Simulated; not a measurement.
Molecular dynamics of CH$_{6}$AlBGaN (part 1 of 2)

- system: CH$_{6}$AlBGaN
- method: RKS PBE/6-31G*

The geometry comes from this level: PBE0-D4/def2-TZVP. Figures and captions count atoms from 1; the log counts them from 0 in places.

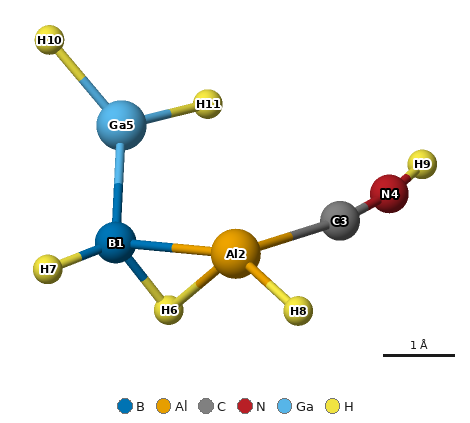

**Figure 1.** The structure as given in the input (ball-and-stick view, seen at an oblique angle; atoms are numbered from 1 in the order of the input). Sticks mark near contacts.

Input:
```yaml
crystal:
  periodic: [false, false, false]
  atoms:
    - {symbol: B, position_ang: [-0.749709, 1.400594, -0.225300]}
    - {symbol: Al, position_ang: [0.719057, 0.630496, -1.356932]}
    - {symbol: C, position_ang: [1.498869, -0.887712, -0.127663]}
    - {symbol: N, position_ang: [1.757874, -1.753518, 0.585413]}
    - {symbol: Ga, position_ang: [-1.786276, -0.105172, 0.654796]}
    - {symbol: H, position_ang: [0.414400, 1.588704, 0.270049]}
    - {symbol: H, position_ang: [-1.224850, 2.394266, -0.698489]}
    - {symbol: H, position_ang: [1.965385, 0.865541, -2.319199]}
    - {symbol: H, position_ang: [1.818275, -2.493744, 1.255223]}
    - {symbol: H, position_ang: [-3.333660, -0.372415, 0.459739]}
    - {symbol: H, position_ang: [-1.079377, -1.267032, 1.502352]}
basis:
  gaussian: {orbitals: "6-31G*"}
hamiltonian: {xc: {name: PBE}}
md: {timestep: 2 fs, n_steps: 30, ensemble: nvt_langevin, temperature: 500, initial_velocities: maxwell_boltzmann, friction: 0.01, seed: 809}
```

Machine: 4 threads of Arm Neoverse V1, 23 GiB of memory available, shared host.

Command:
```bash
dft run in.yaml --threads 4 --pin off --events-out ev --progress --plain --max-ram 10444MiB
```

Output:
```
Functional definition: PBE
  name "PBE"
  cite "Perdew, Burke & Ernzerhof, Phys. Rev. Lett. 77, 3865 (1996) doi:10.1103/PhysRevLett.77.3865"
  parent pbe
  parameter kappa = 0.804
  parameter beta = 0.06672455060314922
  exchange = pbe_x(kappa = kappa, mu = beta*pi^2/3)
  correlation = pbe_c(beta = beta)
1348 factors; their error is unknown
mean field evaluation 1: about -62239.0817 eV, gradient 6.2e1 eV
mean field evaluation 2: about -62212.5093 eV, gradient 9.8e1 eV
mean field evaluation 4: about -62248.7842 eV, gradient 1.5e1 eV
mean field evaluation 8: about -62249.2255 eV, gradient 1.6e-1 eV
mean field evaluation 16: about -62249.1802 eV, gradient 9.2e-4 eV
mean field -62249.18024750 eV, -2287.6151800856 hartree, gradient 5.4e-5 eV, S^2 0.000000; 0 other end points of the search recorded, 0 dependent functions left out
the calculation of the forces begins
reference -62249.18030779 eV, -2287.6151823013 hartree; 34, 34 occupied and 77, 77 virtual orbitals, 1348 factors
md step     0: t =     0.00 fs  T =   454.5 K  F+E_penalty+E_count = -62249.18024750 eV  E_kin = 0.646300 eV  (29 SCF iters)
these checks for a lower state are left out or cut short: starts, cluster_reference, orbital_swaps, neighbouring_geometries, increment
1348 factors; their error is unknown
mean field -62249.02266778 eV, -2287.6093891380 hartree, gradient 1.6e-5 eV, S^2 0.000000; 0 other end points of the search recorded, 0 dependent functions left out
the calculation of the forces begins
reference -62249.02272817 eV, -2287.6093913570 hartree; 34, 34 occupied and 77, 77 virtual orbitals, 1348 factors
md step     1: t =     2.00 fs  T =   358.1 K  F+E_penalty+E_count = -62249.02266778 eV  E_kin = 0.509101 eV  (30 SCF iters)
[... from here on the SCF iterations and repeated set-up lines of each step are left out, up to the last step ...]
md step     2: t =     4.00 fs  T =   418.0 K  F+E_penalty+E_count = -62249.05114145 eV  E_kin = 0.594294 eV  (31 SCF iters)
md step     3: t =     6.00 fs  T =   333.6 K  F+E_penalty+E_count = -62248.85349299 eV  E_kin = 0.474263 eV  (32 SCF iters)
md step     4: t =     8.00 fs  T =   376.1 K  F+E_penalty+E_count = -62248.94767114 eV  E_kin = 0.534748 eV  (31 SCF iters)
md step     5: t =    10.00 fs  T =   370.6 K  F+E_penalty+E_count = -62248.76104475 eV  E_kin = 0.526922 eV  (32 SCF iters)
md step     6: t =    12.00 fs  T =   384.7 K  F+E_penalty+E_count = -62248.92274703 eV  E_kin = 0.546935 eV  (32 SCF iters)
md step     7: t =    14.00 fs  T =   242.6 K  F+E_penalty+E_count = -62248.65779490 eV  E_kin = 0.344904 eV  (33 SCF iters)
md step     8: t =    16.00 fs  T =   246.5 K  F+E_penalty+E_count = -62248.67332210 eV  E_kin = 0.350505 eV  (33 SCF iters)
md step     9: t =    18.00 fs  T =   306.3 K  F+E_penalty+E_count = -62248.71522679 eV  E_kin = 0.435573 eV  (33 SCF iters)
md step    10: t =    20.00 fs  T =   368.3 K  F+E_penalty+E_count = -62248.81164686 eV  E_kin = 0.523725 eV  (33 SCF iters)
md step    11: t =    22.00 fs  T =   406.0 K  F+E_penalty+E_count = -62248.75197086 eV  E_kin = 0.577331 eV  (33 SCF iters)
md step    12: t =    24.00 fs  T =   343.1 K  F+E_penalty+E_count = -62248.60261832 eV  E_kin = 0.487889 eV  (33 SCF iters)
md step    13: t =    26.00 fs  T =   560.7 K  F+E_penalty+E_count = -62248.85686190 eV  E_kin = 0.797272 eV  (33 SCF iters)
md step    14: t =    28.00 fs  T =   496.6 K  F+E_penalty+E_count = -62248.71778520 eV  E_kin = 0.706165 eV  (33 SCF iters)
md step    15: t =    30.00 fs  T =   546.5 K  F+E_penalty+E_count = -62248.97410598 eV  E_kin = 0.776987 eV  (33 SCF iters)
md step    16: t =    32.00 fs  T =   453.6 K  F+E_penalty+E_count = -62248.74995071 eV  E_kin = 0.644951 eV  (32 SCF iters)
md step    17: t =    34.00 fs  T =   503.4 K  F+E_penalty+E_count = -62248.89267894 eV  E_kin = 0.715767 eV  (32 SCF iters)
md step    18: t =    36.00 fs  T =   484.5 K  F+E_penalty+E_count = -62248.79367103 eV  E_kin = 0.688887 eV  (31 SCF iters)
md step    19: t =    38.00 fs  T =   457.5 K  F+E_penalty+E_count = -62248.89021247 eV  E_kin = 0.650494 eV  (31 SCF iters)
md step    20: t =    40.00 fs  T =   424.3 K  F+E_penalty+E_count = -62248.73602122 eV  E_kin = 0.603331 eV  (32 SCF iters)
md step    21: t =    42.00 fs  T =   475.3 K  F+E_penalty+E_count = -62248.82431848 eV  E_kin = 0.675861 eV  (31 SCF iters)
md step    22: t =    44.00 fs  T =   470.6 K  F+E_penalty+E_count = -62248.80799797 eV  E_kin = 0.669063 eV  (31 SCF iters)
md step    23: t =    46.00 fs  T =   505.4 K  F+E_penalty+E_count = -62248.85917516 eV  E_kin = 0.718643 eV  (31 SCF iters)
md step    24: t =    48.00 fs  T =   434.8 K  F+E_penalty+E_count = -62248.79158317 eV  E_kin = 0.618203 eV  (32 SCF iters)
md step    25: t =    50.00 fs  T =   404.0 K  F+E_penalty+E_count = -62248.82369975 eV  E_kin = 0.574489 eV  (31 SCF iters)
md step    26: t =    52.00 fs  T =   304.0 K  F+E_penalty+E_count = -62248.73362105 eV  E_kin = 0.432312 eV  (33 SCF iters)
md step    27: t =    54.00 fs  T =   277.0 K  F+E_penalty+E_count = -62248.72813021 eV  E_kin = 0.393856 eV  (32 SCF iters)
md step    28: t =    56.00 fs  T =   343.9 K  F+E_penalty+E_count = -62248.76934394 eV  E_kin = 0.489027 eV  (32 SCF iters)
md step    29: t =    58.00 fs  T =   391.5 K  F+E_penalty+E_count = -62248.75714178 eV  E_kin = 0.556602 eV  (33 SCF iters)
these checks for a lower state are left out or cut short: starts, cluster_reference, orbital_swaps, neighbouring_geometries, increment
1348 factors; their error is unknown
mean field -62248.81899365 eV, -2287.6019042515 hartree, gradient 2.1e-5 eV, S^2 0.000000; 0 other end points of the search recorded, 0 dependent functions left out
the calculation of the forces begins
reference -62248.81905486 eV, -2287.6019065010 hartree; 34, 34 occupied and 77, 77 virtual orbitals, 1348 factors
1348 factors; their error is unknown
mean field evaluation 256: about -62239.6975 eV, gradient 5.6e1 eV
mean field -62248.81899365 eV, -2287.6019042515 hartree, gradient 2.3e-5 eV, S^2 0.000000; 2 other end points of the search recorded, 0 dependent functions left out
the calculation of the forces begins
reference -62248.81905486 eV, -2287.6019065010 hartree; 34, 34 occupied and 77, 77 virtual orbitals, 1348 factors
md step    30: t =    60.00 fs  T =   465.0 K  F+E_penalty+E_count = -62248.81899365 eV  E_kin = 0.661209 eV  (45 SCF iters)
```

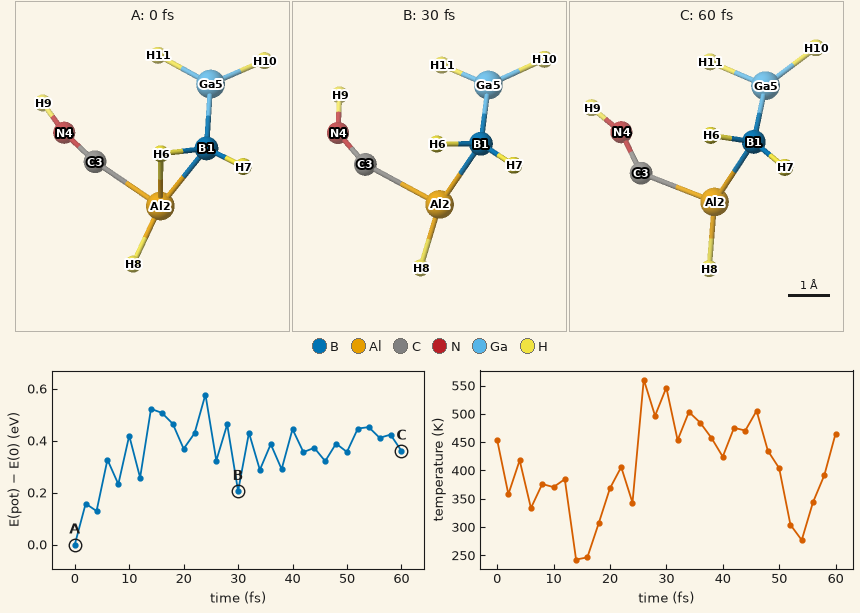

**Figure 2.** Frames of the molecular dynamics (ball-and-stick, seen at a tilt) above the curves, on which the letters mark them. The trajectory kept here has 31 frames over 60 fs. The temperature starts at 455 K, ranges from 243 to 561 K and averages 434 K over the second half. The potential energy ends 0.361 eV above its first value. After an unweighted best fit of the last frame on the first, the root-mean-square displacement is 0.33 Å, and H8 has moved furthest (0.57 Å).

```
Total energy: -62248.81905486 eV, -2287.6019065010 hartree
Atom 0 at    -0.425759     1.425799     0.102581 Å, force     0.108441    -0.947235    -0.129109 eV/Å
Atom 1 at     0.649511     0.273577    -1.294024 Å, force     0.299143     0.692144    -0.929139 eV/Å
Atom 2 at     1.692947    -1.221224    -0.315262 Å, force    -0.503634    -0.422160     0.723591 eV/Å
Atom 3 at     1.572172    -1.946173     0.619369 Å, force     0.417102     0.826420    -0.988077 eV/Å
Atom 4 at    -1.718134    -0.007426     0.785913 Å, force    -0.208877    -0.341152     0.986402 eV/Å
Atom 5 at     0.596562     1.448119     0.754010 Å, force     0.324762    -0.276654     0.416930 eV/Å
Atom 6 at    -0.625067     2.413820    -0.499386 Å, force    -0.451829     0.684476    -0.609608 eV/Å
Atom 7 at     1.343717     0.247446    -2.825290 Å, force    -0.328680    -0.042127     0.606943 eV/Å
Atom 8 at     1.866073    -2.606131     1.303277 Å, force     0.062355    -0.652900     0.629638 eV/Å
Atom 9 at    -3.334056    -0.107344     1.074742 Å, force     0.473411     0.117519    -0.347847 eV/Å
Atom 10 at    -1.033160    -1.373299     1.489174 Å, force    -0.192192     0.361668    -0.359725 eV/Å
Dipole moment:     0.998596    -0.866719     0.027728 e Å
```

Trajectory as extended XYZ (Å, eV, eV/Å), 19 of the 31 frames kept, from step=0 to step=30:
```
11
Properties=species:S:1:pos:R:3:forces:R:3 step=0 time_fs=0.0 energy=-62249.18025 temperature=454.5
B    -0.7497    1.4006   -0.2253   -0.1490   0.0139   0.1232
Al    0.7191    0.6305   -1.3569   -0.0285  -0.1955  -0.0225
C     1.4989   -0.8877   -0.1277   -0.6444   2.1345  -1.7533
N     1.7579   -1.7535    0.5854    0.6617  -1.8009   1.4463
Ga   -1.7863   -0.1052    0.6548    0.0998   0.0970  -0.0192
H     0.4144    1.5887    0.2700    0.0797   0.0088   0.0927
H    -1.2248    2.3943   -0.6985   -0.0942   0.1601  -0.0898
H     1.9654    0.8655   -2.3192    0.1842   0.0587  -0.1349
H     1.8183   -2.4937    1.2552    0.0091  -0.3417   0.2984
H    -3.3337   -0.3724    0.4597   -0.1634  -0.0265  -0.0308
H    -1.0794   -1.2670    1.5024    0.0450  -0.1085   0.0901
11
Properties=species:S:1:pos:R:3:forces:R:3 step=2 time_fs=4.0 energy=-62249.05114 temperature=418.0
B    -0.7346    1.4196   -0.1950   -1.0292   0.4584  -0.4898
Al    0.7039    0.6274   -1.3611   -0.1106  -0.1886   0.0168
C     1.5015   -0.8770   -0.1400    0.1611  -0.7327   0.5379
N     1.7909   -1.7782    0.5794   -0.5091  -1.0103   0.8161
Ga   -1.7843   -0.1052    0.6561   -0.2540  -0.2352   0.6399
H     0.3932    1.5119    0.3047    0.5519   0.2359   0.3572
H    -1.2313    2.4494   -0.7003    0.3816  -0.7296   0.3540
H     1.8902    0.8801   -2.3715    0.3217   0.0529  -0.2354
H     1.6260   -2.5968    1.2555    0.3050   1.7612  -1.4204
H    -3.4006   -0.2771    0.5683    0.3509  -0.0392  -0.0924
H    -1.1316   -1.3106    1.6320   -0.1693   0.4271  -0.4840
11
Properties=species:S:1:pos:R:3:forces:R:3 step=3 time_fs=6.0 energy=-62248.85349 temperature=333.6
B    -0.7339    1.4328   -0.1811   -0.3487  -0.1521  -0.1227
Al    0.7004    0.6252   -1.3638    0.1366  -0.0814  -0.0866
C     1.5029   -0.8697   -0.1435    0.4781  -1.8670   1.3427
N     1.8071   -1.7901    0.5776   -1.3387  -0.7465   0.6444
Ga   -1.7830   -0.1052    0.6589   -0.6020  -0.2375   0.8113
H     0.4099    1.4822    0.3459    0.1381   0.2557   0.1098
H    -1.2169    2.4306   -0.6909    0.1764  -0.2453   0.1538
H     1.8730    0.8897   -2.4275    0.0665  -0.0258  -0.0056
H     1.5237   -2.6370    1.2649    0.7855   2.6500  -2.1120
H    -3.4382   -0.2317    0.6095    0.6522  -0.0449  -0.1306
H    -1.1732   -1.3186    1.6735   -0.1442   0.4947  -0.6044
11
Properties=species:S:1:pos:R:3:forces:R:3 step=5 time_fs=10.0 energy=-62248.76104 temperature=370.6
B    -0.7352    1.4537   -0.1460    0.7315  -1.1058   0.3388
Al    0.6932    0.6199   -1.3692    0.4336   0.0091  -0.1848
C     1.5156   -0.8717   -0.1315    0.9068  -2.5051   1.6901
N     1.8283   -1.8183    0.5860    0.7761   5.8858  -4.4683
Ga   -1.7811   -0.1020    0.6650   -0.9041   0.1625   0.7254
H     0.4404    1.4360    0.4128   -0.4510   0.3510  -0.2844
H    -1.2076    2.3992   -0.6772   -0.0984   0.5024  -0.1558
H     1.8340    0.8748   -2.5464   -0.3155  -0.1496   0.4509
H     1.3915   -2.4826    1.0921   -1.8653  -3.2087   2.4968
H    -3.4405   -0.1505    0.6764    0.5973  -0.0611  -0.2460
H    -1.2871   -1.2939    1.6690    0.1890   0.1196  -0.3628
11
Properties=species:S:1:pos:R:3:forces:R:3 step=7 time_fs=14.0 energy=-62248.65779 temperature=242.6
B    -0.7229    1.4571   -0.1130   -0.1110  -0.5212  -0.4877
Al    0.6845    0.6077   -1.3754    0.3504  -0.1333   0.1150
C     1.5419   -0.9015   -0.1050   -0.3785   2.0647  -1.8237
N     1.8441   -1.8148    0.5726   -1.9389  -3.3513   2.5068
Ga   -1.7799   -0.0967    0.6721   -0.3753   1.2407  -0.1318
H     0.3830    1.4266    0.4410    0.3574   0.3604   0.1167
H    -1.1913    2.4203   -0.6875    0.1455  -0.1181   0.1878
H     1.7968    0.8099   -2.5822   -0.2588  -0.1183   0.4045
H     1.1529   -2.5212    1.1006    2.0393   1.6478  -1.1257
H    -3.3392   -0.1024    0.7238   -0.6143  -0.0011  -0.2924
H    -1.3880   -1.2565    1.5717    0.7842  -1.0703   0.5307
```

Cost: the run behind this (11 atoms in its input) took 49 s (wall time) on 4 threads of Arm Neoverse V1. The machine was shared, and the program was a development build.
